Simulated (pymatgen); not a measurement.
# Ba₂DySbO₆ with part of its Dy replaced by Nd

Ba₂DySbO₆ (space group Fm3̄m, No. 225); a = 8.431 Å. Kinematic patterns for neutrons of 1.1545 Å, with 50 % of the Dy atoms replaced at random by Nd. Each pattern is scaled to its strongest line.

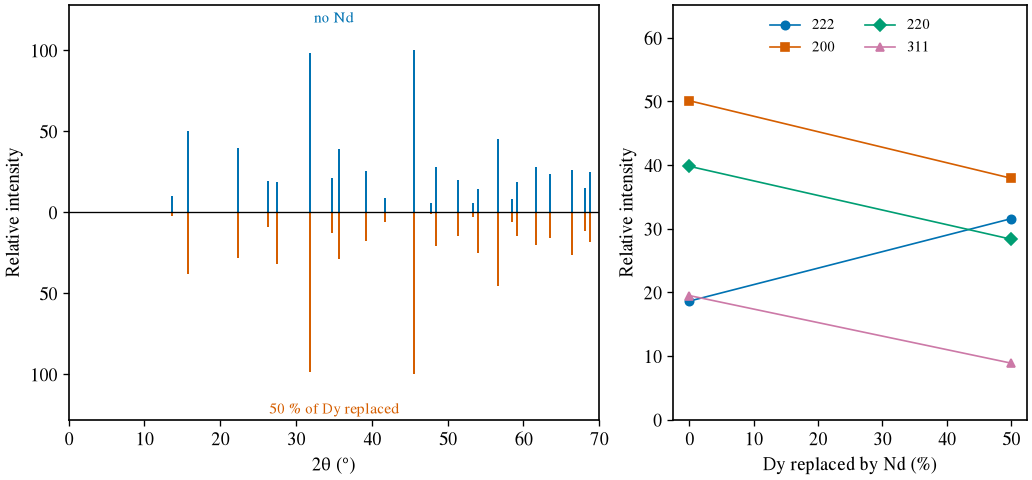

(222) at 27.44° changes most, from 19 % of the strongest line to 32 %. The cell was kept fixed, so the lines stay where they are; in a real solid solution the lattice constants would change too and shift them.

Unless a measurement is named, the values are calculated.

Measured cost of the runs behind these results (pymatgen, neutron powder pattern, Ba2DySbO6): 2 runs, 2.5 to 2.6 s each, on 1 thread of Arm Neoverse N1, shared host.
